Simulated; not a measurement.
# Where Y_B puts its levels in the gap of BP (F-43m)

Aim: at which Fermi levels does Y_B in BP (F-43m) change its charge? The model is a cell of 54 host atoms with 1 B taken out and 1 Y put in.

Calculated with an electronic-structure code; place-levels on r2SCAN runs: charge-transition levels and formation energies with image-charge correction and potential alignment at the atomic sites; PAW set soft_1.

### Step 1. Starting point

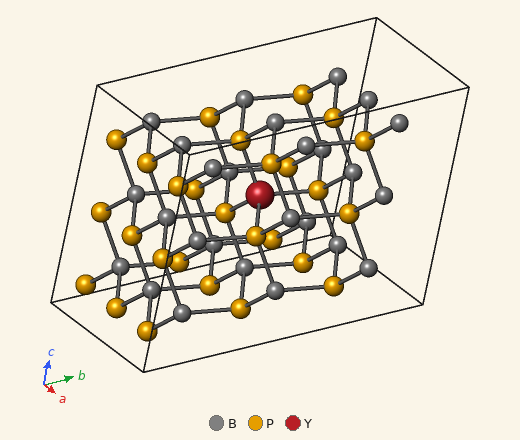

The starting structure, seen slightly off an axis (boron grey, phosphorus orange, yttrium red).

The cell holds 54 atoms: 26 B, 27 P and 1 Y. Its edges and angles: a = 9.623 Å, b = 9.623 Å, c = 9.623 Å, α = 60.0°, β = 60.0°, γ = 60.0°. It derives from BP (space group F-43m). Nearest the centre at fractional (0.667, 0.333, 0.667): Y47 at 0.00 Å, P22 at 1.96 Å, P24 at 1.96 Å, P40 at 1.96 Å, P28 at 1.96 Å, B41 at 3.21 Å, B53 at 3.21 Å, B35 at 3.21 Å.

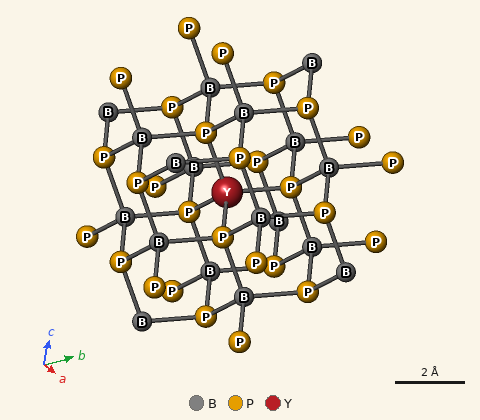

The atoms within 5 Å of the centre.

As a file:

```xyz
54
Lattice="0.0000 6.8046 6.8046 6.8046 0.0000 6.8046 6.8046 6.8046 0.0000" Properties=species:S:1:pos:R:3 pbc="T T T"
B     0.0000    0.0000    0.0000
P     3.4023    3.4023    3.4023
B     2.2682    2.2682    0.0000
P     5.6705    5.6705    3.4023
B     4.5364    4.5364    0.0000
P     7.9386    7.9386    3.4023
B     2.2682    0.0000    2.2682
P     5.6705    3.4023    5.6705
B     4.5364    2.2682    2.2682
P     7.9386    5.6705    5.6705
B     6.8046    4.5364    2.2682
P    10.2068    7.9386    5.6705
B     4.5364    0.0000    4.5364
P     7.9386    3.4023    7.9386
B     6.8046    2.2682    4.5364
P    10.2068    5.6705    7.9386
B     9.0727    4.5364    4.5364
P    12.4750    7.9386    7.9386
B     0.0000    2.2682    2.2682
P     3.4023    5.6705    5.6705
B     2.2682    4.5364    2.2682
P     5.6705    7.9386    5.6705
B     4.5364    6.8046    2.2682
P     7.9386   10.2068    5.6705
B     2.2682    2.2682    4.5364
P     5.6705    5.6705    7.9386
B     4.5364    4.5364    4.5364
P     7.9386    7.9386    7.9386
B     6.8046    6.8046    4.5364
P    10.2068   10.2068    7.9386
B     4.5364    2.2682    6.8046
P     7.9386    5.6705   10.2068
B     6.8046    4.5364    6.8046
P    10.2068    7.9386   10.2068
B     9.0727    6.8046    6.8046
P    12.4750   10.2068   10.2068
B     0.0000    4.5364    4.5364
P     3.4023    7.9386    7.9386
B     2.2682    6.8046    4.5364
P     5.6705   10.2068    7.9386
B     4.5364    9.0727    4.5364
P     7.9386   12.4750    7.9386
B     2.2682    4.5364    6.8046
P     5.6705    7.9386   10.2068
B     4.5364    6.8046    6.8046
P     7.9386   10.2068   10.2068
Y     6.8046    9.0727    6.8046
P    10.2068   12.4750   10.2068
B     4.5364    4.5364    9.0727
P     7.9386    7.9386   12.4750
B     6.8046    6.8046    9.0727
P    10.2068   10.2068   12.4750
B     9.0727    9.0727    9.0727
P    12.4750   12.4750   12.4750
```

The host's dielectric constants go in as inputs: 9.31 for the electrons alone, 9.42 with the ions, computed on the host (DFPT, PBEsol, on the r2SCAN cell), and a cell off the functional's own equilibrium shifts the ionic part.

The cell's shortest repeat is 9.6 Å.

### Step 2. The runs of each charge state

Levels follow from differences of total energies between charge states, each relaxed by itself.

Each atom starts 0.05 Å or so off its site in a random direction: a symmetric start keeps its symmetry, and would miss off-centre moves and Jahn–Teller distortions. Forces are taken on a 2×2×2 shifted mesh. The cell holds 1 electron more than the neutral one, with a uniform background that keeps it neutral on the whole. The electron count is odd, so at least one spin is unpaired; this run locks the moment at 1 μB.

The sampling was tested on the host first: at the k-points planned (1x1x1 shifted 0.25 0.25 0.25) its energy lies 0.152 eV an atom from the dense-mesh value, so the final energies take a denser sampling.

One of the inputs; charge, spin and start change from state to state.

File qm1_M1.relax/input.yaml:

```yaml
crystal:
  lattice:
    - [0.0, 2.26818541, 2.26818541]
    - [2.26818541, 0.0, 2.26818541]
    - [2.26818541, 2.26818541, 0.0]
  atoms:
    - { symbol: B, position: [0.0, 0.0, 0.0] }
    - { symbol: P, position: [0.75, 0.75, 0.75] }
  supercell: [3, 3, 3]
  defects: [{ substitution: { at: 46, symbol: "Y" } }]
total_charge: -1
basis:
  ecutwfc: 500
  xc_grid: 2
hamiltonian:
  xc: r2scan
  pseudopotentials: { kind: paw, paw: { folder: soft_1 } }
kpoints:
  mp_grid: { grid: [2, 2, 2], shift: [0.5, 0.5, 0.5] }
magnetization:
  spin_polarized: true
  initial_magnetization: 1
  spin_locking: { lock_magnetization: hard }
scf:
  occupations: { method: fixed }
  max_iter: 100
output:
  forces: true
  charged_corrections: { epsilon: 9.31, static_epsilon: 9.42 }
relax:
  f_tol: 0.02
  max_steps: 80
  random_displacement: { amplitude: 0.05, seed: 6850 }
checkpoint:
  write: "../qm1_M1.relax.run"
  compress: false
  write_wavefunctions: true
  write_every: 100000
```

Command:

```
$ dft run input.yaml --threads 4 --pin off --max-ram 7536MiB --backend cpu --events-out ev --progress --plain --runs-dir out
```

The run of this state that the levels use, under r2SCAN:

File qm1_M1.point/input.yaml:

```yaml
crystal:
  checkpoint: "../qm1_M1.relax.run"
  host: checkpoint
total_charge: -1
basis:
  ecutwfc: 500
  xc_grid: 2
hamiltonian:
  xc: r2scan
  pseudopotentials: { kind: paw, paw: { folder: soft_1 } }
kpoints:
  mp_grid: { grid: [2, 2, 2], shift: [0.5, 0.5, 0.5] }
magnetization:
  spin_polarized: true
  initial_magnetization: 1
  spin_locking: { lock_magnetization: hard }
scf:
  occupations: { method: fixed }
  max_iter: 100
output:
  forces: true
  eigenvalues: true
  charged_corrections:
    epsilon: 9.31
    static_epsilon: 9.42
    defect_position: [0.666667, 0.333333, 0.666667]
  eigenstates: { localisation: true }
  populations: true
  efg: {}
  band_densities: [{ bands: [v1, v1] }, { bands: [c1, c1] }]
  write_density: true
  write_potential: true
  volumetric_format: npy
checkpoint:
  read: "../qm1_M1.relax.run"
  write: "../qm1_M1.point.run"
  compress: false
  write_wavefunctions: false
  write_every: 100000
```

Relaxations under r2SCAN at a 2×2×2 shifted mesh; times on 4 threads of Arm Neoverse V1, shared host:

```tsv
charge	moment (μB)	occupations	outcome	steps	largest displacement against the far atoms (Å)	time
−1	1	fixed	converged	11	1.06	13 min
0	0	fixed	converged	12	0.99	5.2 min
+1	1	fixed	converged	11	0.83	14 min
0	2	fixed	converged	13	0.84	15 min
```

Single points under r2SCAN at a 2×2×2 shifted mesh; times on 4 threads of Arm Neoverse V1, shared host:

```tsv
charge	moment (μB)	occupations	outcome	time
−1	1	fixed	converged	70 s
0	0	fixed	converged	31 s
+1	1	fixed	converged	62 s
0	2	fixed	converged	68 s
```

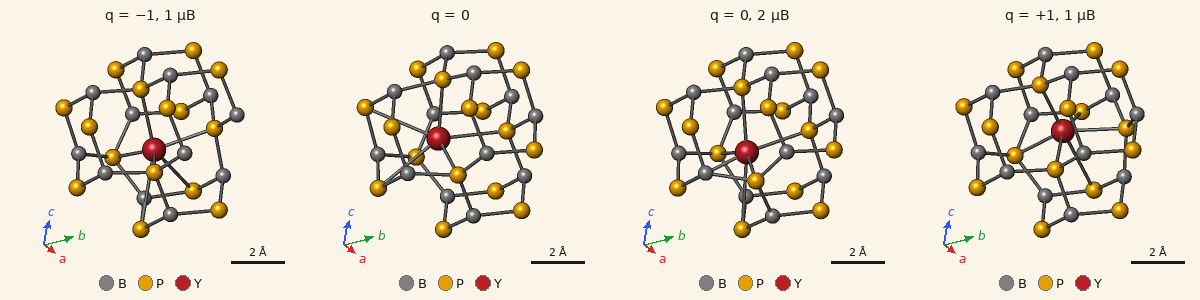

The structures near the centre after relaxation with r2SCAN, by charge.

Distances (Å) from Y47 to the nearest atoms after relaxation with r2SCAN:

```tsv
charge	moment (μB)	1.	2.	3.	4.	5.	6.
−1	1	P 2.40	P 2.46	P 2.46	B 2.56	P 2.65	B 2.91
0	0	P 2.44	P 2.44	P 2.45	B 2.56	P 2.69	B 2.81
0	2	P 2.42	P 2.44	P 2.59	P 2.60	B 2.75	B 2.75
+1	1	P 2.44	P 2.44	P 2.51	B 2.66	P 2.66	B 2.69
```

### Step 3. Placing the levels, r2SCAN

A charged cell interacts with its images and the background, and its potential has another zero than the host's. place-levels removes the first by a point-charge model, screened by the static dielectric constant since the ions have relaxed around the charge, and the second by comparing potentials at atoms far from the defect.

The host is a run of the defect-free crystal in the same cutoffs, grids and k-points, so that basis and sampling errors cancel in part in the differences. The host is run in a cell of 2 atoms on a matching mesh. Its band edges are searched through the zone by a band path, so the gap is smaller than, or equal to, that on the mesh. Chemical potentials are energies per atom of B (alpha-rhombohedral (B12)) and Y (hcp), run with the same functional and cutoff.

File levels.point.yaml:

```yaml
host:
  run: host.point.run
states: [qm1_M1.point.run, q0.point.run, qp1_M1.point.run, q0_M2.point.run]
geometry_from:
  qm1_M1.point.run: qm1_M1.relax.run
  q0.point.run: q0.relax.run
  qp1_M1.point.run: qp1_M1.relax.run
  q0_M2.point.run: q0_M2.relax.run
  host.point.run: host.relax.run
chemical_potentials:
  B:
    energy: -156.554104
    dataset: <sha256 of the dataset>
  "Y":
    energy: -3859.72699
    dataset: "<sha256 of the dataset>"
epsilon: 9.31
static_epsilon: 9.42
vertical:
  - { from: qm1_M1.point.run, to: qm1_M1.point_neutral.run }
  - { from: qp1_M1.point.run, to: qp1_M1.point_neutral.run }
```

Command:

```
$ dft place-levels levels.point.yaml -- --threads 4 --pin off --max-ram 7536MiB
```

Numbers of over 12 decimals in the logs are rounded to 6 here.

Output:

```text
[... repeated set-up lines and file paths are left out, and long positions are rounded to six places ...]
(+1/0) 0.341 eV above the valence edge, 1.066 eV under the conduction edge
(0/-1) 1.493 eV above the valence edge (+1.793 eV without the band-filling correction), in the conduction band
formation energy of charge +1: +5.354 eV with the Fermi level at the valence edge
formation energy of charge 0: +5.694 eV with the Fermi level at the valence edge
formation energy of charge -1: +7.187 eV with the Fermi level at the valence edge
vertical -1 to 0: no energy, since no alignment is typed
  the change from vertical[0].from (qm1_M1.point.run) to vertical[0].to (qm1_M1.point_neutral.run): by its potential at epsilon 9.31 it stands at 0.639 0.305 0.559, with an rms radius of about 3.5 Å (2.1 2.1 1.8 Å across the planes of the cell's vectors); [...]
vertical +1 to 0: no energy, since no alignment is typed
  the change from vertical[1].from (qp1_M1.point.run) to vertical[1].to (qp1_M1.point_neutral.run): by its potential at epsilon 9.31 it stands at 0.582 0.004 0.580, with an rms radius of about 3.2 Å (0.9 2.8 1.2 Å across the planes of the cell's vectors); [...]
  edges by r2scan, gap 1.407 eV; the host is sampled to repeats of 19.25 Å
  the defect's cells are sampled to repeats of 19.25 Å, like sampling
  charge +1: -28457.6393 eV with its correction of +0.613 eV, at epsilon 9.42, aligned at sites: +0.3553 eV, mean over 19 atomic sites at or beyond 4.81 Å from the defect at [0.6667, 0.3333, 0.6667], with -0.000000 for the charge's moments and without [...]
  charge 0: +0.000 eV for its dipole among its images, +0.000 omitted
  charge -1: -28437.0471 eV with its correction of -0.228 eV, at epsilon 9.42, aligned at sites: +0.4860 eV, mean over 19 atomic sites at or beyond 4.81 Å from the defect at [0.6667, 0.3333, 0.6667], with +0.000000 for the charge's moments and without [...]
  charge 0: states[3] (q0_M2.point.run) stands 1.058 eV higher, with a moment of 2.00 μB against 0.00
  of states[2] (qp1_M1.point.run): it parts from the run at its places by a charge that spreads by about 2.8 Å along one vector (1.4 Å or more is wide), by its potential at epsilon 9.31, taken for that of held ions (one typed too small widens it), where the [...]
  of states[1] (q0.point.run): its alignment with the host at atomic sites is doubtful: the mean over the far sites moves by +0.0695 eV from their farther parts to their nearer, more than 0.05 eV. [...]
  of states[0] (qm1_M1.point.run): it parts from the run at its places by a charge that spreads by about 2.1 Å along one vector (1.4 Å or more is wide), by its potential at epsilon 9.31, taken for that of held ions (one typed too small widens it), where the [...]
  of states[3] (q0_M2.point.run): its alignment with the host at atomic sites is doubtful: the mean over the far sites moves by -0.0668 eV from their farther parts to their nearer, more than 0.05 eV. [...]
  of vertical[0].from (qm1_M1.point.run): stability_check_not_made; [...]
  of vertical[1].from (qp1_M1.point.run): stability_check_not_made; [...]
```

Run time: 0.4 s. Hardware: 4 threads of Arm Neoverse V1, shared host.

Levels between the charges placed, in eV above the valence top:

```tsv
	gap (eV)	(+1/0)	(0/−1)
r2SCAN	1.41	0.34	1.49
```

Corrections by state:

```tsv
charge	moment (μB)	image terms and alignment (eV)	band filling (eV)	ε used	over the lowest of its charge, as the program ranks them, band filling apart (eV)
+1	1.0	0.613	-	9.42	0.000
0	0.0	0.000	-	-	0.000
−1	1.0	-0.228	-0.300	9.42	0.000
0	2.0	0.000	-	-	1.058
```

The charged structures listed were also run neutral, and place-levels reads from each pair, by the potential or the spins, how wide the charge is by which they differ; that can be the carrier of either run.

```tsv
charge	rms radius (Å)	spread where it is widest against the cell (Å)	wide from (Å)	reading
+1	3.2	2.85	1.36	wide
−1	3.5	2.11	1.36	wide
```

The neutral runs of these pairs need not share the spin of the lowest neutral state, and very wide values only mean spread over the cell.

From the program's caveats on the states, each cut to its opening words:

- charge +1 (1 μB): it parts from the run at its places by a charge that spreads by about 2.8 Å along one vector (1.4 Å or more is wide), by its potential at epsilon 9.31, taken [...]
- charge +1 (1 μB): its alignment with the host at atomic sites is doubtful: the mean over the far sites moves by -0.0654 eV from their farther parts to their nearer, more than [...]
- charge +1 (1 μB): the far atoms show a dipole or second moment of the defect's charge, for which the correction takes or leaves out 0.342 eV: further moments aren't read, and [...]
- charge +1 (1 μB), −1 (1 μB), 0 (2 μB): flagged: stability check not made
- charge 0: its alignment with the host at atomic sites is doubtful: the mean over the far sites moves by +0.0695 eV from their farther parts to their nearer, more than [...]
- charge −1 (1 μB): it parts from the run at its places by a charge that spreads by about 2.1 Å along one vector (1.4 Å or more is wide), by its potential at epsilon 9.31, taken [...]
- charge −1 (1 μB): a band-filling correction moves a carrier to the host's band edge, which changes its energy by -0.300 eV
- charge −1 (1 μB): its alignment with the host at atomic sites is doubtful: the mean over the far sites moves by +0.0578 eV from their farther parts to their nearer, more than [...]
- charge 0 (2 μB): its alignment with the host at atomic sites is doubtful: the mean over the far sites moves by -0.0668 eV from their farther parts to their nearer, more than [...]
- charge 0 (2 μB): the far atoms show a dipole or second moment of the defect's charge, for which the correction takes or leaves out 0.348 eV: further moments aren't read, and [...]
- charge 0 (2 μB): its moments are held at its close (magnetization.spin_locking), by a field of 0.468 eV a Bohr magneton, and its energy and levels are of the state that this [...]
- charge 0 (2 μB): filled levels lie above empty ones at the fixed electron count

The host's formation energy from the elements is -0.484 eV per atom; it sets how far the chemical potentials can move.

Limit set by the element alone; other compounds of these elements are not counted. Chemical potentials from the elements' reference states: B 0.00 eV, P -0.97 eV, Y 0.00 eV. Formation energy by charge state (B-rich; gap 1.41 eV):

```tsv
charge	at valence top (eV)	at conduction bottom (eV)	correction included (eV)
+1	5.35	6.76	0.61
0	5.69	5.69	0.00
−1	7.19	5.78	-0.53
```

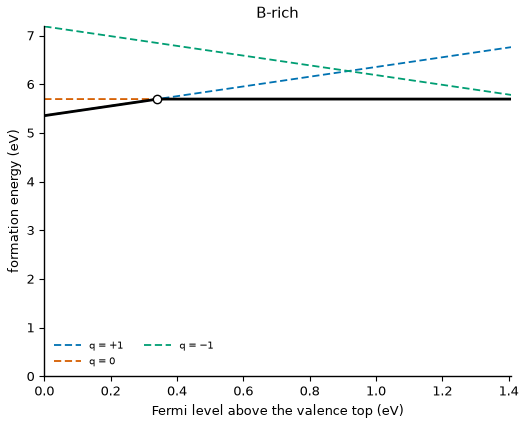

Formation energy against Fermi level; the thick line follows the lowest charge state and circles mark the transition levels.

Limit set by the element alone; other compounds of these elements are not counted. Chemical potentials from the elements' reference states: P 0.00 eV, B -0.97 eV, Y 0.00 eV. Formation energies (P-rich), with the Fermi level at the valence top and at the conduction bottom (gap 1.41 eV):

```tsv
charge	at valence top (eV)	at conduction bottom (eV)	correction included (eV)
+1	4.39	5.79	0.61
0	4.73	4.73	0.00
−1	6.22	4.81	-0.53
```

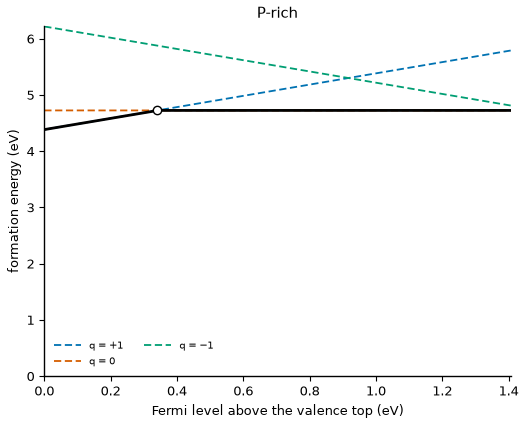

Formation energy against Fermi level; the thick line follows the lowest charge state and circles mark the transition levels.

Charge transition levels, in eV, zero at the valence-band top of the host:

```tsv
	conduction bottom	valence top
Y_B	1.41	0.00
```

```tsv
	level	energy (eV)
Y_B	(+1/0)	0.34
Y_B	(0/−1)	1.49
```

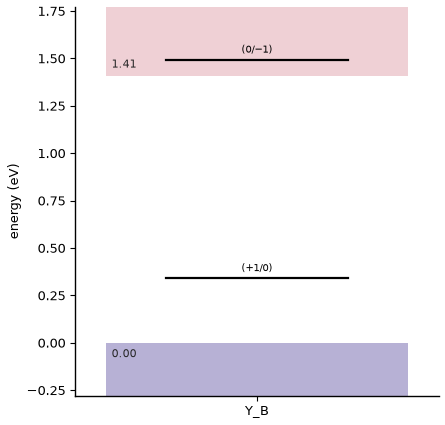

Charge transition levels. Shaded: valence and conduction bands.

### Step 4. Summary of results

| Quantity | Value |
| --- | --- |
| gap of the host | 1.41 eV (r2SCAN) |
| level (plus 1/0) | 0.34 eV above the valence top |
| level (0/minus 1) | 1.49 eV above the valence top, past the conduction bottom (1.79 eV above the valence top without the band-filling term) |
| lowest of the charges placed, just above the valence top (0.02 eV) | +1 |
| lowest of the charges placed, just below the conduction bottom (0.02 eV) | 0 |
| lowest formation energy at mid-gap of the charges run, B-rich | 5.69 eV |
| lowest formation energy at mid-gap of the charges run, P-rich | 4.73 eV |

**Reading.** Of the charges placed (−1, 0 and +1), the lowest changes at 0.34 eV (+1/0) above the valence top, in a gap of 1.41 eV. (+1/0) lies nearer to a band edge than the share of the finite-size correction in it (0.61 eV), and that correction holds for a localised charge alone. Charges above +1 were not placed, so these runs say nothing of levels that involve them. States placed: +1 at 1 μB; 0 at 0 μB and 2 μB; −1 at 1 μB. Other spin states or structures, where not listed, weren't placed. The program finds carriers beyond a band edge of the host and adds a band-filling term at charge −1 (-0.30 eV); steps to such a charge show no bound level, and a defect level inside a band would be read the same way. At charge 0 the atom put in ends up to 0.8 Å from its starting place, so the name tells the start alone and the levels can join different sites. Y is taken at its element; compounds, which aren't counted here, bound the chemical potentials and would shift these formation energies. The program doubts the alignment of potentials for at least one state, a sign that the cell is small. What this leaves open: r2SCAN makes the gap too small and tends to spread out bound carriers.

[Logs are printed without paths, hosts, clocks, repeated set-up lines and the standing remarks that a program may print on its own settings, such as how far it seeks lower states.]

[Hosts, paths, dates, database ids (printed as entryN), source tags and the programs' standing remarks are cut or masked in the printed files.]

[Where a table of states has a column of steps, it counts the stored structures, which are thinned; the runs took as many ionic steps or more.]

[A defect's name tells the site on which it was built; relaxed atoms can leave that site.]

[For some hosts the program warned that the k-mesh of the response run may be too coarse for force constants and the static dielectric constant; such warnings are not shown here.]
